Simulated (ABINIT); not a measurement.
# Sn (Fd-3m) in ABINIT: settings compared

Aim: see how the results for Sn move with the level of theory and the settings. Levels: r2SCAN, revPBE+D3. Tasks: band structure, equation of state.

Everything below comes from runs of ABINIT 10.8.3 (patched build). Logs are shortened: lines on timing, memory, paths and dates and some standing lists are left out, and cuts for length are marked. The log counts tension as positive stress, the text compression.

## Step 1: Starting point

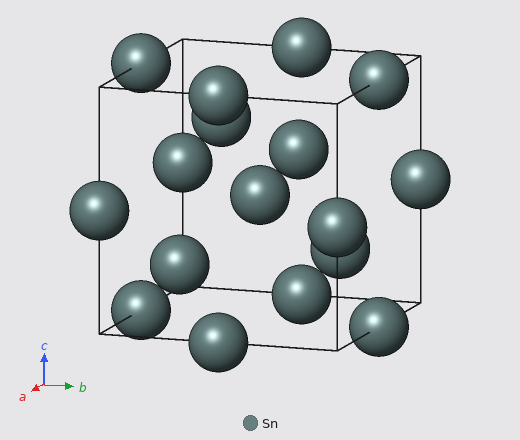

The structure, seen slightly off an axis (tin teal).

This isn't the form of Sn at room conditions, which is tetragonal (white tin).

## Step 2: Band structure, r2SCAN

run.abi reads:

```
ndtset 2

pp_dirpath "./"
pseudos "Sn.hgh"

acell 3*1.0
rprim
     0.0000000000     6.1101323590     6.1101323590
     6.1101323590     0.0000000000     6.1101323590
     6.1101323590     6.1101323590     0.0000000000
ntypat 1
znucl 50
natom 2
typat 1 1
xred
     0.7500000000     0.7500000000     0.7500000000
     0.5000000000     0.5000000000     0.5000000000

ecut 517.016339 eV

ixc -497498
usekden 1

occopt 3
tsmear 0.05 eV

nstep 100

iomode 3
prtwf 0
prteig 0
prtebands 0
enunit 2
prtden1 1
prtkden1 1

kptopt1 1
ngkpt1 7 7 7
nshiftk1 1
shiftk1 0.0 0.0 0.0
nband1 8
tolvrs1 1.0e-9

iscf2 -2
getden2 1
getkden2 1
nband2 12
nbdbuf2 2
tolwfr2 1.0e-12
kptopt2 -9
ndivsm2 6
prteig2 1
prtvol2 -3
kptbounds2
     0.0000000000     0.0000000000     0.0000000000
     0.5000000000     0.0000000000     0.5000000000
     0.5000000000     0.2500000000     0.7500000000
     0.3750000000     0.3750000000     0.7500000000
     0.0000000000     0.0000000000     0.0000000000
     0.5000000000     0.5000000000     0.5000000000
     0.6250000000     0.2500000000     0.6250000000
     0.5000000000     0.2500000000     0.7500000000
     0.5000000000     0.5000000000     0.5000000000
     0.3750000000     0.3750000000     0.7500000000
```

Potentials or basis: HGH LDA.

Started as:

```console
$ abinit run.abi > log 2>&1
```

run.abo:

```text
.Version 10.8.3 of ABINIT
 DATASET    1 : space group Fd -3 m (#227); Bravais cF (face-center cubic)
================================================================================
 Values of the parameters that define the memory need for DATASET  1.
     intxc =       0    ionmov =       0      iscf =       7    lmnmax =       6
     lnmax =       6     mgfft =      36  mpssoang =       3    mqgrid =    3001
     natom =       2  nloc_mem =       1    nspden =       1   nspinor =       1
    nsppol =       1      nsym =      48    n1xccc =       0    ntypat =       1
    occopt =       3   xclevel =       2
       mpw =        1829          nfft =       46656          nkpt =          20
================================================================================
================================================================================

 DATASET    2 : space group Fd -3 m (#227); Bravais cF (face-center cubic)
================================================================================
 Values of the parameters that define the memory need for DATASET  2.
     intxc =       0    ionmov =       0      iscf =      -2    lmnmax =       6
     lnmax =       6     mgfft =      36  mpssoang =       3    mqgrid =    3001
     natom =       2  nloc_mem =       1    nspden =       1   nspinor =       1
    nsppol =       1      nsym =      48    n1xccc =       0    ntypat =       1
    occopt =       3   xclevel =       2
       mpw =        1832          nfft =       46656          nkpt =         103
================================================================================
================================================================================

--------------------------------------------------------------------------------
------------- Echo of variables that govern the present computation ------------
--------------------------------------------------------------------------------
 -outvars: echo values of preprocessed input variables --------
            acell      1.0000000000E+00  1.0000000000E+00  1.0000000000E+00 Bohr
              amu      1.18710000E+02
             ecut      1.90000000E+01 Hartree
           enunit           2
           getden1          0
           getden2          1
          getkden1          0
          getkden2          1
             iscf1          7
             iscf2         -2
              ixc     -497498
           jdtset        1    2
           kptopt1          1
           kptopt2         -9
         kptrlatt        7    0    0      0    7    0      0    0    7
          kptrlen1     6.04872243E+01
          kptrlen2     3.00000000E+01
            natom           2
            nband1          8
            nband2         12
           nbdbuf1          0
           nbdbuf2          2
           ndtset           2
           ndivsm1          0
           ndivsm2          6
            ngfft          36      36      36
             nkpt1         20
             nkpt2        103
            nstep         100
             nsym          48
           ntypat           1
           occopt           3
        prtebands           0
           prteig1          0
           prteig2          1
          prtkden           1
           prtvol1          0
           prtvol2         -3
            prtwf           0
            rprim      0.0000000000E+00  6.1101323590E+00  6.1101323590E+00
                       6.1101323590E+00  0.0000000000E+00  6.1101323590E+00
                       6.1101323590E+00  6.1101323590E+00  0.0000000000E+00
           shiftk1     0.00000000E+00  0.00000000E+00  0.00000000E+00
           shiftk2     5.00000000E-01  5.00000000E-01  5.00000000E-01
          spgroup         227
           tolvrs1     1.00000000E-09
           tolvrs2     0.00000000E+00
           tolwfr1     0.00000000E+00
           tolwfr2     1.00000000E-12
           tsmear      1.83746611E-03 Hartree
            typat      1  1
          usekden           1
           xangst      4.8500141967E+00  4.8500141967E+00  4.8500141967E+00
                       3.2333427978E+00  3.2333427978E+00  3.2333427978E+00
            xcart      9.1651985385E+00  9.1651985385E+00  9.1651985385E+00
                       6.1101323590E+00  6.1101323590E+00  6.1101323590E+00
             xred      7.5000000000E-01  7.5000000000E-01  7.5000000000E-01
                       5.0000000000E-01  5.0000000000E-01  5.0000000000E-01
            znucl       50.00000

================================================================================

 chkinp: Checking input parameters for consistency, jdtset=   1.

 chkinp: Checking input parameters for consistency, jdtset=   2.

================================================================================
[... 703 lines left out ...]
  9.02E-13  7.41E-13  1.13E-07  1.64E-06
 -2.7908E-01 -2.3340E-01 -9.4847E-02 -4.3395E-02  8.7822E-02  1.8907E-01
  2.5524E-01  2.6460E-01  3.0244E-01  3.5294E-01  4.6652E-01  4.9255E-01
 Non-SCF case, kpt  103 (  0.37500  0.37500  0.75000), residuals and eigenvalues=
  3.10E-13  7.07E-13  1.08E-13  3.45E-13  1.84E-13  1.32E-13  8.45E-14  2.43E-13
  7.52E-13  7.40E-13  1.58E-07  1.94E-06
 -2.7396E-01 -2.3890E-01 -9.3733E-02 -4.6418E-02  8.5551E-02  1.7380E-01
  2.6861E-01  2.7568E-01  3.0663E-01  3.5884E-01  4.7238E-01  5.0307E-01

Result for kinetic energy density :

--------------------------------------------------------------------------------
 Total kinetic energy density [Ha/Bohr^3]
)     Maximum=    2.4322E-02  at reduced coord.    0.6944    0.7222    0.8889
)     Minimum=    7.6141E-05  at reduced coord.    0.5000    0.5000    0.5000
   Integrated=    2.4005E+00
--------------------------------------------------------------------------------

--- !ResultsGS
iteration_state: {dtset: 2, }
comment   : Summary of ground state results
lattice_vectors:
- [  0.0000000,   6.1101324,   6.1101324, ]
- [  6.1101324,   0.0000000,   6.1101324, ]
- [  6.1101324,   6.1101324,   0.0000000, ]
lattice_lengths: [   8.64103,    8.64103,    8.64103, ]
lattice_angles: [ 60.000,  60.000,  60.000, ] # degrees, (23, 13, 12)
lattice_volume:   4.5622791E+02
convergence: {deltae:  0.000E+00, res2:  0.000E+00, residm:  9.972E-13, diffor:  0.000E+00, }
etotal    :  -7.15152842E+00
entropy   :   0.00000000E+00
fermie    :   3.75143353E-02
cartesian_stress_tensor: null
pressure_GPa: null
xred      :
- [  7.5000E-01,   7.5000E-01,   7.5000E-01, Sn]
- [  5.0000E-01,   5.0000E-01,   5.0000E-01, Sn]
cartesian_forces: null
force_length_stats: {min: null, max: null, mean: null, }
...

 Integrated electronic density in atomic spheres:
 ------------------------------------------------
 Atom  Sphere_radius  Integrated_density
    1        2.00000          1.07374579
    2        2.00000          1.07374579
================================================================================

 ----iterations are completed or convergence reached----

 Mean square residual over all n,k,spin=   38.164E-14; max=  99.720E-14
 reduced coordinates (array xred) for    2 atoms
       0.750000000000      0.750000000000      0.750000000000
       0.500000000000      0.500000000000      0.500000000000

 cartesian coordinates (angstrom) at end:
    1      4.85001419668538     4.85001419668538     4.85001419668538
    2      3.23334279779025     3.23334279779025     3.23334279779025
 length scales=  1.000000000000  1.000000000000  1.000000000000 bohr
              =  0.529177210544  0.529177210544  0.529177210544 angstroms
 Eigenvalues (hartree) for nkpt= 103  k points:
 kpt#   1, nband= 12, wtk=  1.00000, kpt=  0.0000  0.0000  0.0000 (reduced coord)
  -0.37711    0.01894    0.03690    0.03690    0.03690    0.12248    0.12248    0.12248
   0.25144    0.34831    0.34831    0.38343
 kpt#   2, nband= 12, wtk=  1.00000, kpt=  0.0294  0.0000  0.0294 (reduced coord)
  -0.37668    0.00741    0.03474    0.03474    0.04826    0.12121    0.12524    0.12524
   0.25371    0.33915    0.34874    0.38430
 kpt#   3, nband= 12, wtk=  1.00000, kpt=  0.0588  0.0000  0.0588 (reduced coord)
  -0.37539   -0.01006    0.02895    0.02895    0.06513    0.11769    0.13278    0.13278
   0.26025    0.32202    0.35003    0.38690
 kpt#   4, nband= 12, wtk=  1.00000, kpt=  0.0882  0.0000  0.0882 (reduced coord)
  -0.37325   -0.02813    0.02098    0.02098    0.08192    0.11254    0.14366    0.14366
   0.27040    0.30423    0.35218    0.39124
 kpt#   5, nband= 12, wtk=  1.00000, kpt=  0.1176  0.0000  0.1176 (reduced coord)
  -0.37025   -0.04626    0.01199    0.01199    0.09762    0.10649    0.15670    0.15670
   0.28341    0.28807    0.35519    0.39734
 kpt#   6, nband= 12, wtk=  1.00000, kpt=  0.1471  0.0000  0.1471 (reduced coord)
  -0.36640   -0.06430    0.00271    0.00271    0.10010    0.11129    0.17113    0.17113
[... 277 lines left out ...]
 kpt#  99, nband= 12, wtk=  1.00000, kpt=  0.4250  0.4250  0.6500 (reduced coord)
  -0.29814   -0.21601   -0.08140   -0.03050    0.09499    0.18763    0.21957    0.24957
   0.31770    0.35839    0.39648    0.47159
 kpt# 100, nband= 12, wtk=  1.00000, kpt=  0.4125  0.4125  0.6750 (reduced coord)
  -0.29217   -0.22071   -0.08891   -0.03530    0.09324    0.20248    0.23505    0.23585
   0.31113    0.35397    0.41969    0.48069
 kpt# 101, nband= 12, wtk=  1.00000, kpt=  0.4000  0.4000  0.7000 (reduced coord)
  -0.28564   -0.22673   -0.09336   -0.03965    0.09054    0.20265    0.23868    0.25050
   0.30551    0.35179    0.44472    0.48703
 kpt# 102, nband= 12, wtk=  1.00000, kpt=  0.3875  0.3875  0.7250 (reduced coord)
  -0.27908   -0.23340   -0.09485   -0.04339    0.08782    0.18907    0.25524    0.26460
   0.30244    0.35294    0.46652    0.49255
 kpt# 103, nband= 12, wtk=  1.00000, kpt=  0.3750  0.3750  0.7500 (reduced coord)
  -0.27396   -0.23890   -0.09373   -0.04642    0.08555    0.17380    0.26861    0.27568
   0.30663    0.35884    0.47238    0.50307
 Eigenvalues (   eV  ) for nkpt= 103  k points:
 kpt#   1, nband= 12, wtk=  1.00000, kpt=  0.0000  0.0000  0.0000 (reduced coord)
 -10.26169    0.51537    1.00424    1.00424    1.00424    3.33281    3.33281    3.33281
   6.84190    9.47797    9.47797   10.43364
 kpt#   2, nband= 12, wtk=  1.00000, kpt=  0.0294  0.0000  0.0294 (reduced coord)
 -10.25003    0.20173    0.94521    0.94521    1.31312    3.29837    3.40782    3.40782
   6.90371    9.22880    9.48967   10.45723
 kpt#   3, nband= 12, wtk=  1.00000, kpt=  0.0588  0.0000  0.0588 (reduced coord)
 -10.21498   -0.27374    0.78785    0.78785    1.77226    3.20244    3.61301    3.61301
   7.08169    8.76270    9.52477   10.52803
 kpt#   4, nband= 12, wtk=  1.00000, kpt=  0.0882  0.0000  0.0882 (reduced coord)
 -10.15664   -0.76534    0.57089    0.57089    2.22915    3.06246    3.90928    3.90928
   7.35782    8.27865    9.58328   10.64631
 kpt#   5, nband= 12, wtk=  1.00000, kpt=  0.1176  0.0000  0.1176 (reduced coord)
 -10.07506   -1.25868    0.32622    0.32622    2.65644    2.89763    4.26414    4.26414
   7.71200    7.83867    9.66523   10.81228
 kpt#   6, nband= 12, wtk=  1.00000, kpt=  0.1471  0.0000  0.1471 (reduced coord)
  -9.97037   -1.74979    0.07382    0.07382    2.72381    3.02836    4.65681    4.65681
[... 278 lines left out ...]
  -8.11275   -5.87794   -2.21511   -0.83004    2.58473    5.10577    5.97480    6.79103
   8.64493    9.75223   10.78872   12.83261
 kpt# 100, nband= 12, wtk=  1.00000, kpt=  0.4125  0.4125  0.6750 (reduced coord)
  -7.95040   -6.00580   -2.41949   -0.96045    2.53732    5.50979    6.39612    6.41792
   8.46635    9.63202   11.42044   13.08021
 kpt# 101, nband= 12, wtk=  1.00000, kpt=  0.4000  0.4000  0.7000 (reduced coord)
  -7.77277   -6.16975   -2.54040   -1.07885    2.46378    5.51426    6.49485    6.81636
   8.31330    9.57279   12.10149   13.25281
 kpt# 102, nband= 12, wtk=  1.00000, kpt=  0.3875  0.3875  0.7250 (reduced coord)
  -7.59420   -6.35127   -2.58091   -1.18083    2.38976    5.14492    6.94539    7.20004
   8.22983    9.60396   12.69458   13.40291
 kpt# 103, nband= 12, wtk=  1.00000, kpt=  0.3750  0.3750  0.7500 (reduced coord)
  -7.45471   -6.50072   -2.55062   -1.26309    2.32796    4.72930    7.30912    7.50168
   8.34375    9.76447   12.85415   13.68934

== END DATASET(S) ==============================================================
================================================================================

 -outvars: echo values of variables after computation  --------
            acell      1.0000000000E+00  1.0000000000E+00  1.0000000000E+00 Bohr
           etotal1    -7.1515284152E+00
            fcart1     3.4428535374E-31 -3.0985681836E-30  3.0985681836E-30
                      -3.4428535374E-31  3.0985681836E-30 -3.0985681836E-30
            rprim      0.0000000000E+00  6.1101323590E+00  6.1101323590E+00
                       6.1101323590E+00  0.0000000000E+00  6.1101323590E+00
                       6.1101323590E+00  6.1101323590E+00  0.0000000000E+00
           strten1     5.5557465944E-05  5.5557465944E-05  5.5557465944E-05
                       0.0000000000E+00  0.0000000000E+00  0.0000000000E+00
           xangst      4.8500141967E+00  4.8500141967E+00  4.8500141967E+00
                       3.2333427978E+00  3.2333427978E+00  3.2333427978E+00
             xred      7.5000000000E-01  7.5000000000E-01  7.5000000000E-01
                       5.0000000000E-01  5.0000000000E-01  5.0000000000E-01
 Calculation completed.
```

Wall time 2.1 min (1 thread of Arm Neoverse V1, shared host); peak memory 0.11 GiB.

Results:

* Free energy: -194.6030 eV
* Pressure: -1.6 GPa
* Band gap on the k mesh: none (metal or under the smearing width)
* Valence electrons inside the program's atomic spheres: Sn 1.07 (radii [1.0584] Å)

Levels at the corners of the path, in eV from the Fermi level:
```csv
point,band 1,band 2,band 3,band 4,band 5,band 6,band 7,band 8
Γ,-11.28,-0.51,-0.02,-0.02,-0.02,2.31,2.31,2.31
X,-8.04,-8.04,-2.65,-2.65,1.01,1.01,8.32,8.32
W,-7.98,-7.98,-3.23,-3.23,3.77,3.77,4.41,4.41
K,-8.48,-7.52,-3.57,-2.28,1.31,3.71,6.29,6.48
Γ,-11.28,-0.51,-0.02,-0.02,-0.02,2.31,2.31,2.31
L,-9.60,-6.70,-1.27,-1.27,0.14,3.48,3.48,6.40
U,-8.48,-7.52,-3.57,-2.28,1.31,3.71,6.29,6.48
W,-7.98,-7.98,-3.23,-3.23,3.77,3.77,4.41,4.41
L,-9.60,-6.70,-1.27,-1.27,0.14,3.48,3.48,6.40
K,-8.48,-7.52,-3.57,-2.28,1.31,3.71,6.29,6.48
```

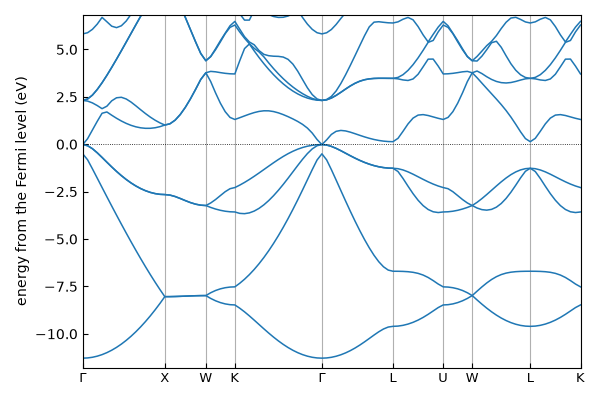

Bands along the path.

Caveat: the potentials were made for another functional, which shifts forces and pressure; spin-orbit coupling is left out, which moves the levels of the heavy elements; HGH potentials are hard and often keep d shells in the core, so these values are rough.

(Continued in part 2 of 2.)
